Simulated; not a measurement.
# C_N in GaN (F-43m), charge −1, part 2 of 2

Aim: the structure, spin and electronic states of C_N in GaN (F-43m) with charge −1. The model is a cell of 54 host atoms with 1 N taken out and 1 C put in.

Plane-wave PAW DFT, r2SCAN; relaxation and single points of a defect supercell at fixed charge in a uniform background.

So far: The structure; Relaxing the atoms, r2SCAN.

## Step 3: Levels and charges at this geometry

Level of this step: plane-wave PAW DFT, r2SCAN; single point of a charged defect supercell on the structure relaxed with r2SCAN; PAW set soft_1.

This run also reports how far each state near the gap is spread.

Contents of qm1.point/input.yaml:

```yaml
crystal:
  checkpoint: "../qm1.relax.run"
  host: checkpoint
total_charge: -1
basis:
  ecutwfc: 500
  xc_grid: 2
hamiltonian:
  xc: r2scan
  pseudopotentials: { kind: paw, paw: { folder: soft_1 } }
kpoints:
  mp_grid: { grid: [2, 2, 2], shift: [0.5, 0.5, 0.5] }
scf:
  occupations: { method: fermi_dirac, width: 0.01 }
  max_iter: 60
output:
  forces: true
  eigenvalues: true
  charged_corrections:
    epsilon: 6.0
    static_epsilon: 10.56
    defect_position: [0.416667, 0.416667, 0.416667]
  eigenstates: { localisation: true }
  populations: true
  band_densities: [{ bands: [v1, v1] }, { bands: [c1, c1] }]
  write_density: true
  write_potential: true
  volumetric_format: npy
checkpoint:
  read: "../qm1.relax.run"
  write: "../qm1.point.run"
  compress: false
  write_wavefunctions: false
  write_every: 100000
```

Launch:

```bash
dft run input.yaml --threads 4 --pin off --max-ram 15073MiB --backend cpu --events-out ev --progress --plain --runs-dir out
```

Numbers of over 12 decimals in the logs are rounded to 6 here.

Log:

```text
[...]
crystal.checkpoint: the structure is that of <dir>, a `relax` run, at its step 4: its result, under r2scan at a charge of -1 e; 54 atoms read, 0 with a starting moment; crystal.structure_sha256 for this input is
[...]
Crystal: 54 atoms, lattice volume = 614.353 Å³
Basis set: ecut = 500 eV, 15593 PW (Γ), exchange–correlation on 144×144×144 points (8 copies of the dense FFT grid, shifted against one another)
Bands: 297, of which v1, the nominal top of the filled ones, is band 243 counted from 1 (242 counted from 0)
Symmetry: 1 space group operations
[...]
k-points: 4 of 8 (time reversal used)
[...]
SCF iter   2: F=-112615.468875 eV  HF=-112615.468875 eV  |F-HF|=1.09e-9  |Δ(HF+E_count)|=   2.14e-9  Δρ=5.14e-7  dr2=1.75e-9  dr2_τ=2.80e-11  ethr=1.00e-12  ⟨swp⟩=5.0  Hψ=5090  notcnv=0
SCF 1 converged in 2 iterations: F = -112615.468875 eV  dr2 = 1.75e-9
[...]
SCF converged after 2 iterations
Free energy (F): -112615.468875 eV
[...]
Internal energy: -112615.468875 eV  (E = F + TS)
E sigma→0 (E₀):  -112615.468875 eV
Fermi energy:    11.087127 eV
[...]
--- Forces (eV/Å), atoms counted from 1 ---
  atom   1  Ga     0.00003725    -0.00287020     0.00365195
  atom   2  N     -0.00430152    -0.00185955    -0.00201759
  [... 7 atoms left out ...]
  atom  10  N      0.00015560     0.00051737     0.00462196
  [... 11 atoms left out ...]
  atom  22  N     -0.00006134     0.00406754    -0.00045034
  [... 3 atoms left out ...]
  atom  26  N      0.00180891     0.00597351    -0.00161897
  atom  27  Ga     0.01042761     0.00431640     0.00354509
  atom  28  C      0.00295715     0.00519976     0.00171101
  atom  29  Ga     0.00122130    -0.00664922     0.01204031
  [... 3 atoms left out ...]
  atom  33  Ga    -0.00527745     0.00322283    -0.00604142
  [... 6 atoms left out ...]
  atom  40  N      0.00167396     0.00093831     0.00076175
  [... 3 atoms left out ...]
  atom  44  N      0.00014432    -0.00783885     0.00309529
  atom  45  Ga     0.00608610    -0.00243776    -0.00772595
  [... 9 atoms left out ...]
  max |Σ_I F_I| component: 4.18e-3 eV/Å
--- Charged-cell corrections in eV (Makov–Payne, q = -1.000 e, ε = 6.000 of the electrons, 10.560 with the ions) ---
[...]
E_corr1          = +0.407697  (monopole, q²α_M/2εL)
  F Makov-Payne    = n/a  (the rows are of the electrons' constant alone; dft place-levels tells what screens the charge)
[...]
--- Band table (eV) ---
[...]
[... further k-points left out ...]
--- Löwdin populations: 54 sites ---
  site symbol       q [e]
     0     Ga     12.1776
     1      N      5.8164
  [... 7 atoms left out ...]
     9      N      5.8162
  [... 11 atoms left out ...]
    21      N      5.8162
  [... 3 atoms left out ...]
    25      N      5.8162
    26     Ga     12.2417
    27      C      4.9445
    28     Ga     12.2416
  [... 3 atoms left out ...]
    32     Ga     12.2416
  [... 6 atoms left out ...]
    39      N      5.8163
  [... 3 atoms left out ...]
    43      N      5.8163
    44     Ga     12.2416
  [... 9 atoms left out ...]
  spilling = 0.001651 (of n_electrons = 486.000000)
--- Band densities, each state counted as filled ---
  window                                       electrons  max residual (eV)  cut levels
  bands: [v1, v1]                               2.000000             3.3e-9           1
  bands: [c1, c1]                               2.000000             7.6e-6           0
```

Elapsed: 55 s, on 4 threads of Arm Neoverse V1, shared host; peak memory 4.3 GiB.

From eigenstates.tsv, first k-point; energies on the run's zero. The participation number counts the atoms that a state is spread over, of 54; bands count from 0.

```csv
spin,band,energy (eV),occupation,participation,largest share on,share
both,237,8.803,2.00,28.9,N54,0.07
both,238,9.115,2.00,28.6,C28,0.06
both,239,9.115,2.00,28.6,C28,0.06
both,240,9.356,2.00,7.0,C28,0.33
both,241,9.815,2.00,9.2,C28,0.27
both,242,9.816,2.00,9.2,C28,0.27
both,243,12.352,0.00,52.4,N18,0.02
both,244,14.047,0.00,50.8,Ga15,0.03
both,245,14.048,0.00,50.8,Ga11,0.03
both,246,14.059,0.00,52.3,Ga1,0.03
both,247,14.112,0.00,48.7,Ga53,0.03
```

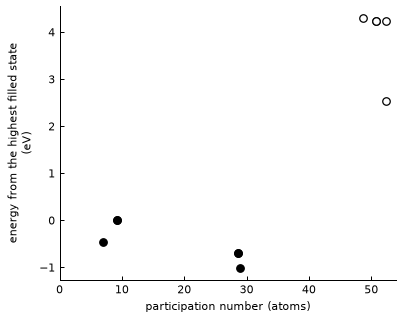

States next to the filling edge at the first k-point: energy against spread. Filled marks are occupied, open marks empty.

Under r2SCAN at the first k-point of a 2×2×2 shifted mesh, the highest filled state is spread over 9 of 54 atoms, and the lowest empty one, 2.54 eV above it, is spread over 52 of 54 atoms.

Valence electrons by atom (Löwdin), nearest atoms first, with the excess over far atoms of the same element, which can also hold differences between inequivalent host sites (the log counts sites from 0):

```csv
atom,distance from the centre (Å),electrons,excess
C28,0.01,4.944,-
Ga27,1.91,12.242,0.063
Ga45,1.92,12.242,0.063
Ga29,1.92,12.242,0.063
Ga33,1.92,12.242,0.063
N22,3.19,5.816,0.001
N26,3.19,5.816,0.001
N10,3.19,5.816,0.001
```

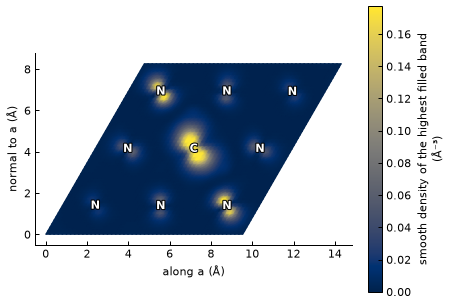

Smooth density of the highest filled band in the ac plane at fractional y = 0.417, through the centre, with atoms of N and C within 0.45 Å of it.

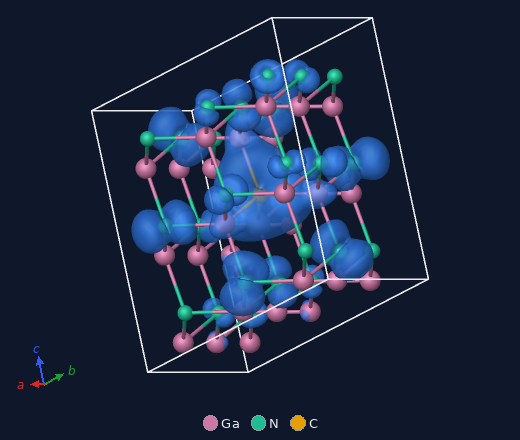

Surface of smooth density of the highest filled band = 0.011 Å⁻³, which holds about 70 % of the integral of its size.

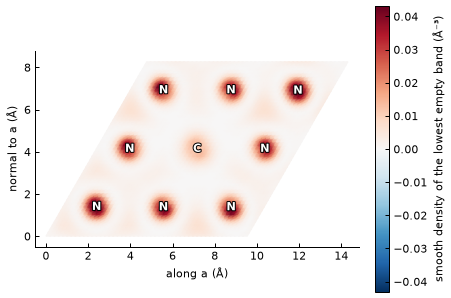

Smooth density of the lowest empty band in the ac plane at fractional y = 0.417, through the centre, with atoms of N and C within 0.45 Å of it.

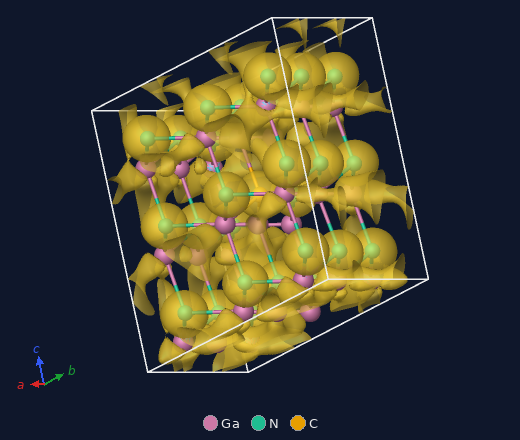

Surfaces of smooth density of the lowest empty band = ±0.005 Å⁻³, which hold about 50 % of the integral of its size. The two colours are the two signs.

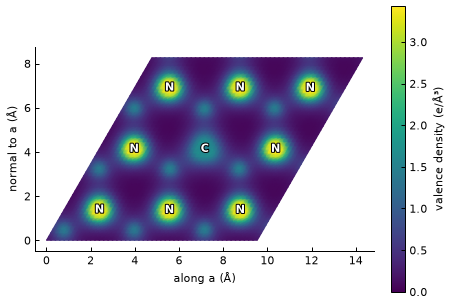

Valence density in the ac plane at fractional y = 0.417, through the centre, with atoms of N and C within 0.45 Å of it. It is the smooth field of the valence electrons, not physical close to the nuclei.

From the caveats of place-levels on the r2SCAN run of this state at a 2×2×2 shifted mesh, each cut to its opening words:

- charge −1: it parts from the run at its places by a charge that spreads by about 1.6 Å along one vector (1.3 Å or more is wide), by its potential at epsilon 6, taken for [...]
- charge −1: its alignment with the host at atomic sites is doubtful: the mean over the far sites moves by +0.1254 eV from their farther parts to their nearer, more than [...]

## Step 4: Outcome

- charge: −1
- total moment: none, the run has no spin polarisation
- energy gained in the first finished relaxation of this state as set up: 1.24 eV, from the randomly displaced start
- largest displacement from the ideal sites: 0.03 Å
- neighbours of C28: Ga 1.92, Ga 1.92, Ga 1.92, Ga 1.92, N 3.20, N 3.20, N 3.20, N 3.20, N 3.20, N 3.20, N 3.20, N 3.20, N 3.20, N 3.20 Å
- move of C28 off its site: 0.00 Å
- highest filled state at the first k-point: spread over 9 of 54 atoms
- lowest empty state at the first k-point: 2.54 eV above it, spread over 52 of 54 atoms

**Reading.** At charge −1 the cell relaxes by 1.24 eV from its start (a figure that depends in part on that start) in its first finished relaxation; after the last one (r2SCAN) atoms stand up to 0.03 Å from the ideal sites; at the first k-point the highest filled state is spread over 9 of 54 atoms and the lowest empty one lies 2.54 eV above it. place-levels (r2SCAN) holds charge −1 at 0 μB, and puts (0/−1) at 0.52 eV above the valence top, with a gap of 2.17 eV. The energy fell by 1.237 eV from the randomly displaced start; against the sites as typed, Ga27 ends farthest off, by 0.03 Å, once the mean shift is taken out. Against a neutral run at the same places, place-levels reads the difference in charge as wide (1.64 Å where it is widest against the cell, wide from 1.35 Å); the carrier so read can be that of either run. Limits: r2SCAN makes the gap too small and tends to spread out bound carriers.

[Logs are printed without paths, hosts, clocks, repeated set-up lines and the standing remarks that a program may print on its own settings, such as how far it seeks lower states.]

[Hosts, paths, dates, database ids (printed as entryN), source tags and the programs' standing remarks are cut or masked in the printed files.]

[A defect's name tells the site on which it was built; relaxed atoms can leave that site.]

[For some hosts the program warned that the k-mesh of the response run may be too coarse for force constants and the static dielectric constant; such warnings are not shown here.]
